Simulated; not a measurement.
# Run report: InGaP2, field-gradient calculation

- system: InGaP2 (R3m, 4 atoms in the cell)
- method: DFT, PBE, plane waves, PAW, no spin polarisation

The structure derives from a Materials Project entry. Figures and captions count atoms from 1; the log counts them from 0 in places.

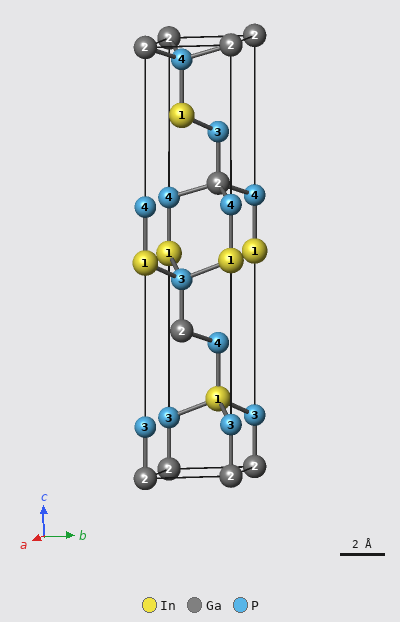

Fig. 1: The structure (ball-and-stick view of the cell 3 times as large as that of the calculation, set on its symmetry axes, seen slightly off an axis; atoms are numbered from 1 in the order of the input).

Input
```yaml
crystal:
  lattice:
    - [2.0273717651, 1.1705036343, 6.6343427726]
    - [-2.0273717651, 1.1705036343, 6.6343427726]
    - [0.0, -2.3410072687, 6.6343427726]
  atoms:
    - { symbol: In, position: [0.499753, 0.499753, 0.499753] }
    - { symbol: Ga, position: [0.999781, 0.999781, 0.999781] }
    - { symbol: P, position: [0.880425, 0.880425, 0.880425] }
    - { symbol: P, position: [0.370042, 0.370042, 0.370042] }
kpoints:
  mp_grid: { grid: [8, 8, 8], shift: [0.5, 0.5, 0.5] }
scf:
  occupations: { method: fermi_dirac, width: 0.02 }
hamiltonian:
  xc: pbe
  pseudopotentials: { kind: paw, frozen_core: stored }
output:
  forces: true
  stress: true
  populations: true
  efg: { quadrupole_moments_barn: { In: 0.772, Ga: 0.107 } }
  write_density: true
  write_potential: true
  elf: true
  volumetric_format: npy
```

Run as:
```bash
dft run input.yaml --threads 1 --pin off --max-ram 3072MiB --backend cpu --events-out ev --progress --plain --runs-dir out
```

What the program printed
```
basis.fft_grid_basis auto: the FFT boxes are laid along the combinations [[1, -1, 0], [0, 1, 0], [0, -1, 1]] of the cell's own vectors, 4.055, 7.035 and 4.055 Å long. The dense box has 30×48×30 points. Along the cell's own vectors, as sized, it would have 48×48×48, 2.56 times as many. Of the 6 symmetry operations that the crystal satisfies within crystal.symmetry.tolerance (time reversal apart; of a slab, those that keep its plane) the dense box along the cell's own vectors carries 6, and the one as laid loses 4 of those. basis.fft_grid_basis: typed keeps the cell's own vectors: state it where this run's energies or levels are differenced outside the engine with another run's, or held beside a run that keeps those vectors. Those combinations have planes normal to reciprocal vector 3, as the cell's own vectors have. Each planar average written beside output.write_density, output.write_potential has a row for each plane of the box: 30. The volumetric files lie along those combinations, not along the cell's own vectors: a cube or XSF file states them, and fields.json those of NumPy files.
In: output.efg is read without spin–orbit coupling, which moves field gradients at and beside such atoms by some per cent and up to a factor of two; PAW files take it under magnetization.noncollinear and magnetization.spin_orbit
Engine: dft, x86_64-unknown-linux-gnu
Pseudopotentials: kind: paw
Pseudopotential: In, paw, valence charge 13, recommended cutoff 420 eV (normal), In.paw
Pseudopotential: Ga, paw, valence charge 13, recommended cutoff 420 eV (normal), Ga.paw
Pseudopotential: P, paw, valence charge 5, recommended cutoff 420 eV (normal), P.paw
Functional definition: PBE
  parameter kappa = 0.804
  parameter beta = 0.06672455060314922
  exchange = pbe_x(kappa = kappa, mu = beta*pi^2/3)
  correlation = pbe_c(beta = beta)
Crystal: 4 atoms, lattice volume = 94.462 Å³
Basis set: ecut = 420 eV, 1853 PW (Γ), FFT grids on a1−a2, a2, −a2+a3, exchange–correlation on 60×96×60 points (8 copies of the dense FFT grid, shifted against one another)
Bands: 22, of which v1, the nominal top of the filled ones, is band 18 counted from 1 (17 counted from 0)
Symmetry: 6 space group operations
Space group: R3m (ITA 160), of the structure as read, at distance tolerance 4.6e-5 Å
k-points: 60 of 512 (time reversal used)
Non-local potential: In, projectors of the file, l = 0: 2, l = 1: 2, l = 2: 2, l = 3: 2
Non-local potential: Ga, projectors of the file, l = 0: 2, l = 1: 2, l = 2: 3, l = 3: 1
Non-local potential: P, projectors of the file, l = 0: 2, l = 1: 2, l = 2: 2
PAW form: soft (Blöchl's): semilocal exchange-correlation on the pseudo side does not see the compensation charge
PAW one-centre angular grid: In, 590 points (default); XC on 64 Gauss nodes
PAW one-centre angular grid: Ga, 590 points (default); XC on 64 Gauss nodes
PAW one-centre angular grid: P, 110 points (default); XC on 64 Gauss nodes
Initial density: superposition of atomic densities (neutral atoms: chi_scale 0, normalization atom), corrected by the library's trained network
Initial wavefunctions: pseudopotential atomic-orbital guess
Functional: x = pbe(κ = 0.804, μ = 0.2195149727645171), c = pbe(β = 0.06672455060314922)
SCF iter   1: F=—  HF=-10893.425188 eV  |F-HF|=—  |Δ(HF+E_count)|=         —  Δρ=1.72e-3  dr2=6.88e-3  ethr=1.77e-3  ⟨swp⟩=7.0  Hψ=7079  notcnv=0
preconditioner: auto → Resta (q_TF=auto, 2.323 Å⁻¹)  ε∞=3.9  [insulator: Δε(μ)=0.714 eV  Ē_g=13.444 eV  σ=0.020 eV  W_gap=1.00  n_scr=22 (ndim 8)  ℏωp=22.9 eV  f_vac=0.020  D(μ)=0.00/eV (n_scr^D=0)  ε∞_Penn≈3.9]
SCF iter   2: F=—  HF=-10893.420265 eV  |F-HF|=—  |Δ(HF+E_count)|=   4.92e-3  Δρ=9.68e-4  dr2=1.32e-3  ethr=1.91e-5  ⟨swp⟩=2.4  Hψ=3164  notcnv=0
SCF iter   3: F=—  HF=-10893.420100 eV  |F-HF|=—  |Δ(HF+E_count)|=   1.65e-4  Δρ=4.09e-4  dr2=2.71e-4  ethr=3.67e-6  ⟨swp⟩=2.0  Hψ=2567  notcnv=0
SCF iter   4: F=—  HF=-10893.420122 eV  |F-HF|=—  |Δ(HF+E_count)|=   2.22e-5  Δρ=1.88e-4  dr2=5.21e-5  ethr=7.53e-7  ⟨swp⟩=2.0  Hψ=2384  notcnv=0
SCF iter   5: F=—  HF=-10893.420152 eV  |F-HF|=—  |Δ(HF+E_count)|=   3.03e-5  Δρ=7.67e-5  dr2=8.44e-6  ethr=1.45e-7  ⟨swp⟩=3.0  Hψ=2473  notcnv=0
SCF iter   6: F=—  HF=-10893.420164 eV  |F-HF|=—  |Δ(HF+E_count)|=   1.20e-5  Δρ=2.36e-5  dr2=7.87e-7  ethr=2.34e-8  ⟨swp⟩=2.0  Hψ=2426  notcnv=0
SCF iter   7: F=-10893.420166 eV  HF=-10893.420166 eV  |F-HF|=3.22e-8  |Δ(HF+E_count)|=   1.39e-6  Δρ=6.94e-6  dr2=6.14e-8  ethr=2.78e-10  ⟨swp⟩=8.9  Hψ=10859  notcnv=0
SCF 1 converged in 7 iterations: F = -10893.420166 eV  dr2 = 6.14e-8
  greatest PAW one-centre occupation: 0.994 electrons in one spin orbital (limit 2), on the Ga atom at site 1 (counted from 0), in its partial waves of l = 2
```

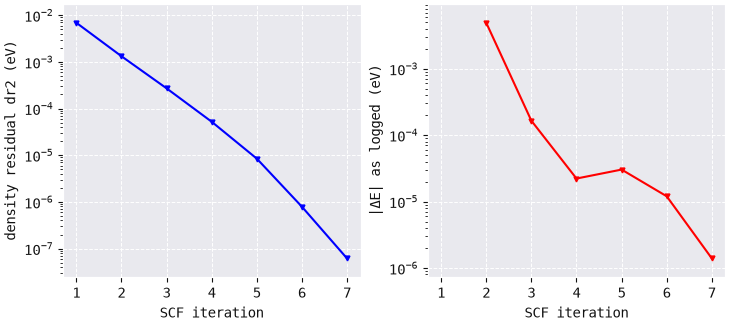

Fig. 2: Convergence of the self-consistent field: density residual dr2 and size of the energy change against the SCF iteration. The residual falls at every step.

```
SCF converged after 7 iterations
Free energy (F): -10893.420166 eV
Harris-Foulkes:  -10893.420166 eV  (|F-HF|=3.22e-8)
Internal energy: -10893.420166 eV  (E = F + TS)
E sigma→0 (E₀):  -10893.420166 eV
Fermi energy:    6.976730 eV
--- Per-component energies (eV) ---
  E_band       = -124.820973
  E_kinetic    = 497.490090
  E_local      = -3665.196462  (includes V_loc(G=0)·N_el)
  E_nonlocal   = 860.363366
  E_hartree    = 1596.097878
  E_xc         = -406.117976
  E_vxc        = -277.227371  (∫ρ·V_xc dr)
  E_paw        = -7284.137067  (= ΣΔE_a)
  E_vpaw       = -732.451269  (= ΣTr[D̂ρ^β])
  E_aug_tail   = -0.000079  (compensation charges beyond the density's cutoff)
  E_ewald      = -2491.919914
  E_smearing   = -0.000000  (= −TS)
  E_closure    = 0.000000  (closes the sum)
  Σ components = -10893.420166   (vs F -10893.420166, Δ=0.00e0)
--- Forces (eV/Å), atoms counted from 1 ---
  atom   1  In     0.00000000     0.00000000    -0.06199280
  atom   2  Ga    -0.00000000    -0.00000000     0.00715156
  atom   3  P      0.00000000    -0.00000000     0.00859539
  atom   4  P      0.00000000    -0.00000000     0.04626835
  max |Σ_I F_I| component: 2.25e-5 eV/Å
--- Stress (GPa, compression-positive) ---
        0.065897       0.000000       0.000000
        0.000000       0.065897      -0.000000
        0.000000      -0.000000       0.109568
  P = ⅓ Tr σ = 0.0805 GPa (0.805 kbar)
--- PAW observables at the nuclei: V_zz in 10²¹ V/m², potentials from the cell's mean, atoms counted from 1 ---
  atom   1  In V_zz =    +1.188527   η = 0.0000   by run symmetry: allowed   C_q = +22.1861 MHz
            electrostatic potential = -7935.841878 V   contact ρ = none
  atom   2  Ga V_zz =    -1.358107   η = 0.0000   by run symmetry: allowed   C_q = -3.5138 MHz
            electrostatic potential = -4129.884137 V   contact ρ = none
  atom   3  P  V_zz =    +1.349135   η = 0.0000   by run symmetry: allowed
            electrostatic potential = -1494.608194 V   contact ρ = none
  atom   4  P  V_zz =    -1.048157   η = 0.0000   by run symmetry: allowed
            electrostatic potential = -1494.083334 V   contact ρ = none
--- Band table (eV; the first three rows and the last of 60) ---
  k-point 0: bands = ["-8.0413", "-7.9829", "-7.9829", "-7.9249", "-7.9249", "-7.5635", "-7.5092", "-7.5092", "-7.3687", "-7.3687", "-5.1440", "-3.3948", "0.6231", "5.4872", "5.4872", "6.2705", "6.6274", "6.6274", "7.3119", "8.2939", "10.4752", "10.4752"]
  k-point 1: bands = ["-8.0398", "-7.9876", "-7.9791", "-7.9266", "-7.9243", "-7.5712", "-7.5086", "-7.4993", "-7.3744", "-7.3676", "-4.9651", "-3.3226", "0.7779", "4.4149", "5.2751", "5.3481", "6.1424", "6.2414", "8.3923", "9.1250", "10.0750", "10.9776"]
  k-point 2: bands = ["-8.0384", "-7.9973", "-7.9707", "-7.9303", "-7.9225", "-7.6027", "-7.4932", "-7.4775", "-7.3866", "-7.3621", "-4.4838", "-3.0774", "0.9426", "3.1711", "3.7010", "4.9908", "5.4316", "5.6382", "8.9185", "9.7548", "9.8756", "11.6326"]
  k-point 59: bands = ["-8.0386", "-7.9872", "-7.9786", "-7.9263", "-7.9240", "-7.5771", "-7.5068", "-7.5001", "-7.3747", "-7.3678", "-4.4764", "-4.1454", "2.5873", "3.1187", "4.7726", "5.3771", "5.6017", "6.1748", "8.6330", "9.6708", "10.2480", "11.2067"]
--- Löwdin populations: 4 sites ---
  site symbol       q [e]
     0     In     12.7075
     1     Ga     12.9230
     2      P      5.1971
     3      P      5.0803
  spilling = 0.002558 (of n_electrons = 36.000000)
```

File populations.tsv
```
# site	symbol	l	j	q
# orbitals = lowdin
# n_electrons = 36.000000
# spilling = 0.002558
0	In	0_5S	-	1.032023
0	In	1_5P	-	1.696968
0	In	2_4D	-	9.978490
1	Ga	0_4S	-	1.123012
1	Ga	1_4P	-	1.811952
1	Ga	2_3D	-	9.988051
2	P	0_3S	-	1.384670
2	P	1_3P	-	3.812473
3	P	0_3S	-	1.406157
3	P	1_3P	-	3.674134
```

File rho_z.tsv
```
# z_ang	rho[e/angstrom^3]
# format = dft-planar-average/11
# lattice	2.027371765	1.170503634	6.634342773
# lattice	-2.027371765	1.170503634	6.634342773
# lattice	0.000000000	-2.341007269	6.634342773
# sites	4
# site	49	0.000000000	-0.000000000	9.946598111
# site	31	0.000000000	-0.000000000	19.898669555
# site	15	0.000000000	-0.000000000	17.523123707
# site	15	0.000000000	-0.000000000	7.364956405
0.000000	7.707929e-1
0.234509	6.975052e-1
0.469017	5.320166e-1
0.703526	3.767196e-1
0.938034	2.816429e-1
1.172543	2.381563e-1
1.407051	2.223071e-1
1.641560	2.194060e-1
1.876068	2.264108e-1
2.110577	2.466447e-1
2.345085	2.842603e-1
2.579594	3.398306e-1
2.814102	4.077312e-1
3.048611	4.760115e-1
3.283119	5.280360e-1
3.517628	5.479884e-1
3.752136	5.289002e-1
3.986645	4.768938e-1
4.221153	4.080458e-1
4.455662	3.399143e-1
4.690170	2.846520e-1
4.924679	2.469070e-1
5.159187	2.251037e-1
5.393696	2.153718e-1
5.628204	2.157429e-1
5.862713	2.303272e-1
6.097221	2.738734e-1
6.331730	3.699753e-1
6.566238	5.270923e-1
6.800747	6.949566e-1
```

File v_z.tsv
```
# z_ang	v_es[eV]	v_tot[eV]
# format = dft-planar-average/11
# xc	pbe
# density_cutoff_ev	1680
# datasets	In=:simpson_from_first_knot:soft	Ga=:simpson_from_first_knot:soft	P=:simpson_from_first_knot:soft
# lattice	2.027371765	1.170503634	6.634342773
# lattice	-2.027371765	1.170503634	6.634342773
# lattice	0.000000000	-2.341007269	6.634342773
# sites	4
# site	49	0.000000000	-0.000000000	9.946598111
# site	31	0.000000000	-0.000000000	19.898669555
# site	15	0.000000000	-0.000000000	17.523123707
# site	15	0.000000000	-0.000000000	7.364956405
0.000000	3.298726e0	-5.868188e0
0.234509	3.990859e0	-5.165524e0
0.469017	4.656602e0	-4.476104e0
0.703526	5.158740e0	-3.924852e0
0.938034	5.384936e0	-3.622236e0
1.172543	5.293384e0	-3.627466e0
1.407051	4.921177e0	-3.940860e0
1.641560	4.289334e0	-4.577258e0
1.876068	3.449244e0	-5.508687e0
2.110577	2.525596e0	-6.611785e0
2.345085	1.687464e0	-7.675498e0
2.579594	1.074111e0	-8.499091e0
2.814102	7.584477e-1	-8.970254e0
3.048611	7.761272e-1	-9.038788e0
3.283119	1.118956e0	-8.720164e0
3.517628	1.726624e0	-8.094694e0
3.752136	2.488804e0	-7.279074e0
3.986645	3.269466e0	-6.400541e0
4.221153	3.949436e0	-5.574942e0
4.455662	4.446672e0	-4.893149e0
4.690170	4.706387e0	-4.426359e0
4.924679	4.705323e0	-4.227772e0
5.159187	4.426711e0	-4.361376e0
5.393696	3.909881e0	-4.825316e0
5.628204	3.277984e0	-5.497442e0
5.862713	2.705114e0	-6.174274e0
6.097221	2.331052e0	-6.671396e0
6.331730	2.203956e0	-6.898289e0
6.566238	2.335136e0	-6.822180e0
6.800747	2.715148e0	-6.456691e0
```

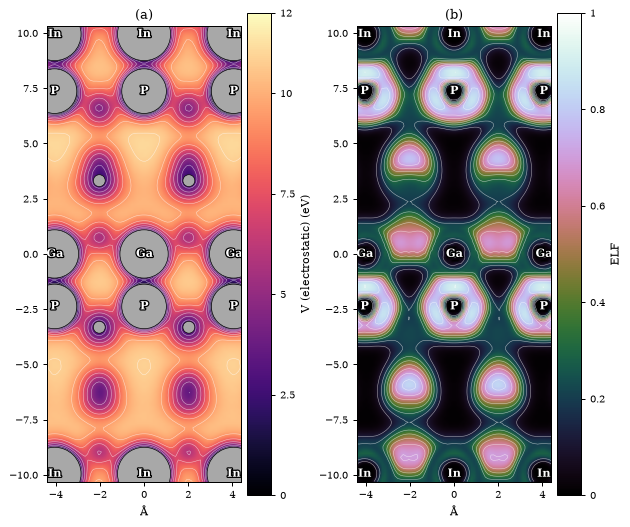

Fig. 3: (a) electrostatic potential (local pseudopotential plus Hartree) felt by an electron; (b) ELF on the (010) plane of the conventional cell. Grey discs, where drawn, cover atomic cores. Atoms in the plane: In, Ga and P. Ga–P (2.38 Å): the ELF peaks at about 0.90 between the atoms, as expected for localised, shared-pair bonding. In–P (2.58 Å): the ELF is about 0.55 at the midpoint. The strong features right at Ga lie inside the PAW spheres (semicore, d or f shells) and say nothing about bonding. Outside the cores the potential energy rises away from the atoms and is highest about 2.4 Å from the nearest atoms; outside the discs it spans about 10 eV, and its zero is arbitrary. In a PAW calculation such maps are meaningful between the atoms, not at the nuclei.

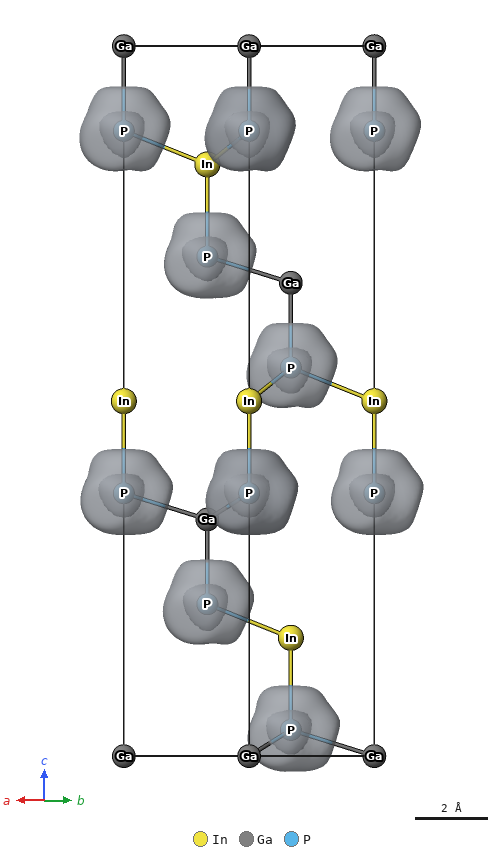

Fig. 4: Isosurface of the ELF at 0.65 (grey), seen along [110]. Only the valence region is drawn (cores and ρ < 0.01 e/Å³ removed). Sticks mark near contacts. The outline is the cell set on symmetry axes. Profiles from the grid: Ga–P (2.38 Å): the ELF peaks at about 0.90 between the atoms, as expected for localised, shared-pair bonding. In–P (2.52 Å): the ELF is about 0.55 at the midpoint.

Key numbers

- outcome: converged
- space group (tolerance 0.01 Å): R3m (160)
- electrons treated: 36
- free energy: −10893.4202 eV
- Fermi energy: 6.977 eV
- pressure: 0.08 GPa
- field gradient V_zz (10²¹ V/m²): In 1.19, Ga −1.36, P 1.35, P −1.05
- largest force (length of the vector), held atoms and coordinates included: 0.062 eV/Å
- hardware: 1 thread of Intel Xeon (Sapphire Rapids), 64 GiB of memory available, shared host
- wall time: 11 s
- peak memory: 0.47 GiB

Settings chosen away from the usual ones: kpoints.mp_grid.shift = [0.5, 0.5, 0.5]. The program warns: the field gradients leave out spin–orbit coupling.
